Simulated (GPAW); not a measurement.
# ZnSe (Stilleite): what the settings do to the optical spectrum, part 2 of 2

How far do the settings move the optical read-outs of ZnSe (Stilleite)?

GPAW 26.7.0; DFT, PBE, plane-wave PAW (GPAW data sets), scalar-relativistic, RPA, optical limit.

So far, electronic dielectric constant ε∞, mean over x, y and z (by symmetry where fewer were run): step 4 (dielectric function, RPA) 6.98.

## (8) Scissors of 1.6 eV

File df.py:

```python
from gpaw.response.df import DielectricFunction

df = DielectricFunction('full.gpw', frequencies={'type': 'nonlinear', 'domega0': 0.03, 'omega2': 8},
                        ecut=50,
                        eta=0.15,
                        nbands=32,
                        eshift=1.6,
                        txt='df.txt')
for direction in ['x']:
    df.get_dielectric_function(xc='RPA', direction=direction, filename=f'df_{direction}.csv')
```

Launch:

```console
$ OMP_NUM_THREADS=1 python df.py
```

Numbers of over 12 decimals in the logs are rounded to 6 here.

Log:

```text
Using integrator: PointIntegrator
NonLinearFrequencyDescriptor(from 0.000 to 49.462 eV, 464 points)
Nonperiodic BCs:  [False False False]
Using integrator: PointIntegrator
NonLinearFrequencyDescriptor(from 0.000 to 49.462 eV, 464 points)
Nonperiodic BCs:  [False False False]

Calculating chi0 body with:
    Ground state adapter containing:
    Number of spins: 1
    Number of kpoints: 1331
    Number of irreducible kpoints: 56
    Number of completely occupied states: 9
    Number of partially occupied states: 9

    Linear response parametrization:
    q_c: [0.0, 0.0, 0.0]
[...]
Calculating chi0 optical extensions with:
    Ground state adapter containing:
    Number of spins: 1
    Number of kpoints: 1331
    Number of irreducible kpoints: 56
    Number of completely occupied states: 9
    Number of partially occupied states: 9

    Linear response parametrization:
    Number of frequency points: 464
    Planewave cutoff: 50.0
    Number of bands: 32
    Number of planewaves: 27
    Broadening (eta): 0.15
Integrating chi0 head and wings.

Symmetries of q_c:
    Direct symmetries (Uq -> q): 24
    Indirect symmetries (TUq -> q): 24
In total 48 allowed symmetries.

56 groups of equivalent kpoints. 95.792637% reduction.

Integral kind: spectral function wings
```

It took 8.6 s on 1 thread of Arm Neoverse V1, shared host; peak memory 0.23 GiB.

Numbers from this step:

* electronic dielectric constant ε∞, mean over x, y and z (by symmetry where fewer were run): 5.480
* main peak of Im epsilon, first axis: 6.978 eV

The Im ε has structure finer than the step of the table below, so its rows give means over 0.5 eV, whole bins alone (the curve runs from 0 to 14.0 eV). Peaks (eV: height): base run 3.38: 7.03, 4.02: 7.99, 5.37: 11.0, 7.55: 6.22; scissors of 1.6 eV 4.98: 7.03, 5.61: 8.01, 6.99: 11.0, 9.15: 6.27.

The runs together. Im ε against photon energy; means over each step:

```
photon energy (eV)  base run  scissors of 1.6 eV
               0.5    0.0852              0.0184
               1.0     0.459              0.0395
               1.5     0.851              0.0684
               2.0      1.68               0.120
               2.5      1.92               0.337
               3.0      3.16               0.945
               3.5      5.57                1.48
               4.0      6.86                1.82
               4.5      5.61                2.81
               5.0      7.51                5.48
               5.5      10.3                6.61
               6.0      9.15                5.68
               6.5      4.81                7.09
               7.0      5.39               10.00
               7.5      5.76                9.86
               8.0      4.36                5.45
               8.5      3.67                5.12
               9.0      2.85                5.87
               9.5      2.36                4.77
              10.0      2.04                3.85
              10.5      1.98                3.08
              11.0      1.54                2.45
              11.5      1.36                2.09
              12.0      1.43                2.08
              12.5      1.10                1.66
              13.0     0.961                1.40
              13.5     0.825                1.49
```

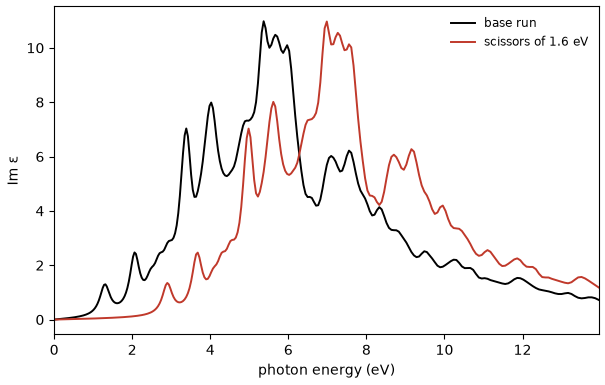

Im ε against photon energy.

ε∞ goes from 6.98 to 5.48, at about the same cost with the bands' step included (this step alone took 8.6 s, against 8.8 s).

## (9) Scissors of 2 eV

A scissors shift moves all empty bands up rigidly, as a cheap stand-in for the quasiparticle correction.

Edit df.py of step 8 so:

```diff
@@ -6,3 +6,3 @@
                         nbands=32,
-                        eshift=1.6,
+                        eshift=2.0,
                         txt='df.txt')
```

Launch:

```console
$ OMP_NUM_THREADS=1 python df.py
```

Log:

```text
Using integrator: PointIntegrator
NonLinearFrequencyDescriptor(from 0.000 to 49.462 eV, 464 points)
Nonperiodic BCs:  [False False False]
Using integrator: PointIntegrator
NonLinearFrequencyDescriptor(from 0.000 to 49.462 eV, 464 points)
Nonperiodic BCs:  [False False False]

Calculating chi0 body with:
    Ground state adapter containing:
    Number of spins: 1
    Number of kpoints: 1331
    Number of irreducible kpoints: 56
    Number of completely occupied states: 9
    Number of partially occupied states: 9

    Linear response parametrization:
    q_c: [0.0, 0.0, 0.0]
[...]
Calculating chi0 optical extensions with:
    Ground state adapter containing:
    Number of spins: 1
    Number of kpoints: 1331
    Number of irreducible kpoints: 56
    Number of completely occupied states: 9
    Number of partially occupied states: 9

    Linear response parametrization:
    Number of frequency points: 464
    Planewave cutoff: 50.0
    Number of bands: 32
    Number of planewaves: 27
    Broadening (eta): 0.15
Integrating chi0 head and wings.

Symmetries of q_c:
    Direct symmetries (Uq -> q): 24
    Indirect symmetries (TUq -> q): 24
In total 48 allowed symmetries.

56 groups of equivalent kpoints. 95.792637% reduction.

Integral kind: spectral function wings
```

Wall time 8.9 s (1 thread); peak memory 0.23 GiB.

Numbers from this step:

* electronic dielectric constant ε∞, mean over x, y and z (by symmetry where fewer were run): 5.232
* main peak of Im epsilon, first axis: 7.378 eV

The Im ε has structure finer than the step of the table below, so its rows give means over 0.5 eV, whole bins alone (the curve runs from 0 to 14.0 eV). Peaks (eV: height): base run 3.38: 7.03, 4.02: 7.99, 5.37: 11.0, 7.55: 6.22; scissors of 2 eV 5.37: 6.97, 6.02: 8.01, 7.38: 11.0, 9.55: 6.27.

The runs together. The Im ε by photon energy; means over each step:

```
photon energy (eV)  base run  scissors of 2 eV
               0.5    0.0852            0.0146
               1.0     0.459            0.0308
               1.5     0.851            0.0513
               2.0      1.68            0.0816
               2.5      1.92             0.143
               3.0      3.16             0.504
               3.5      5.57             0.887
               4.0      6.86              1.71
               4.5      5.61              1.95
               5.0      7.51              3.20
               5.5      10.3              5.60
               6.0      9.15              6.89
               6.5      4.81              5.66
               7.0      5.39              7.56
               7.5      5.76              10.4
               8.0      4.36              9.23
               8.5      3.67              4.87
               9.0      2.85              5.44
               9.5      2.36              5.84
              10.0      2.04              4.44
              10.5      1.98              3.74
              11.0      1.54              2.92
              11.5      1.36              2.41
              12.0      1.43              2.09
              12.5      1.10              2.03
              13.0     0.961              1.58
              13.5     0.825              1.40
```

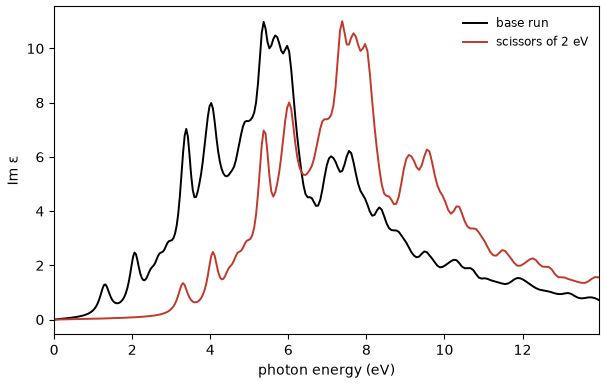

Im ε, plotted against photon energy.

ε∞ goes from 6.98 to 5.23, at about the same cost with the bands' step included (this step alone took 8.9 s, against 8.8 s).

## (10) The ladder

Times include the step that made the bands; memory is that of the last step alone.

Times are for 1 thread of Arm Neoverse V1, shared host. Results by setting:

```
no.                       run  electronic dielectric constant ε∞, mean over x, y and z (by symmetry where fewer were run)     time  memory (GiB)
  1  dielectric function, RPA                                                                                       6.984  1.7 min          0.23
  2        scissors of 0.4 eV                                                                                       6.495  1.7 min          0.23
  3        scissors of 0.8 eV                                                                                       6.097  1.7 min          0.23
  4        scissors of 1.2 eV                                                                                       5.765  1.7 min          0.23
  5        scissors of 1.6 eV                                                                                       5.480  1.7 min          0.23
  6          scissors of 2 eV                                                                                       5.232  1.7 min          0.23
```

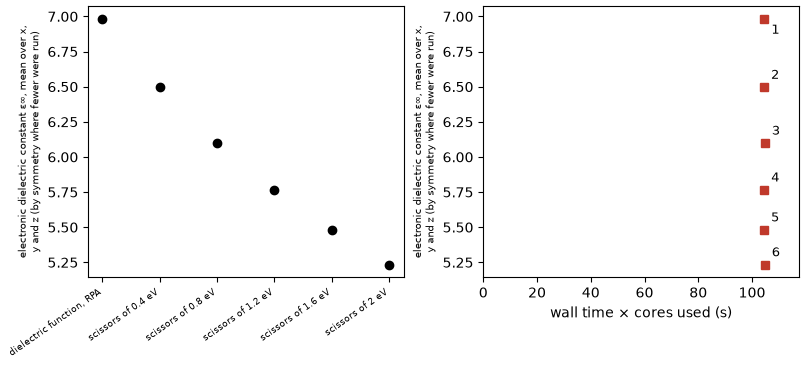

The series as plots; the last panel sets the first result against cost, with the runs numbered as in the table.

## (11) Results

| Item | Value |
| --- | --- |
| electronic dielectric constant ε∞, mean over x, y and z (by symmetry where fewer were run) (RPA) | 6.98 |

ε∞ moves most in “scissors of 2 eV” (-25 %), “scissors of 1.6 eV” (-22 %) and “scissors of 1.2 eV” (-17 %). On the mesh the gap is 1.30 eV and the least direct gap 1.30 eV. Across the runs of step 10 the electronic dielectric constant ε∞, mean over x, y and z (by symmetry where fewer were run) runs from 5.23 (scissors of 2 eV) to 6.98 (dielectric function, RPA). Excitons and phonon-assisted transitions are missing; PBE gaps are as a rule too small, which pulls the onset down and ε∞ up. In this version of GPAW the matrix elements of the optical limit are incomplete, which can lower ε − 1 by up to a tenth where first-row anions or d states rule, and shift it by more in d metals. In the base run the sum runs over mesh points 0.17 Å⁻¹ apart with no interpolation, so peaks are partly noise of the mesh; over so small a direct gap single mesh points weigh heavily, so ε∞, n and their changes from run to run can be far off.

[Machine, clock and banner lines and Python warnings are left out of the logs.]

[Logs are printed without paths, hosts, clocks, repeated set-up lines and the standing remarks that a program may print on its own settings, such as how far it seeks lower states.]

[Hosts, paths, dates, database ids (printed as entryN), source tags and the programs' standing remarks are cut or masked in the printed files.]
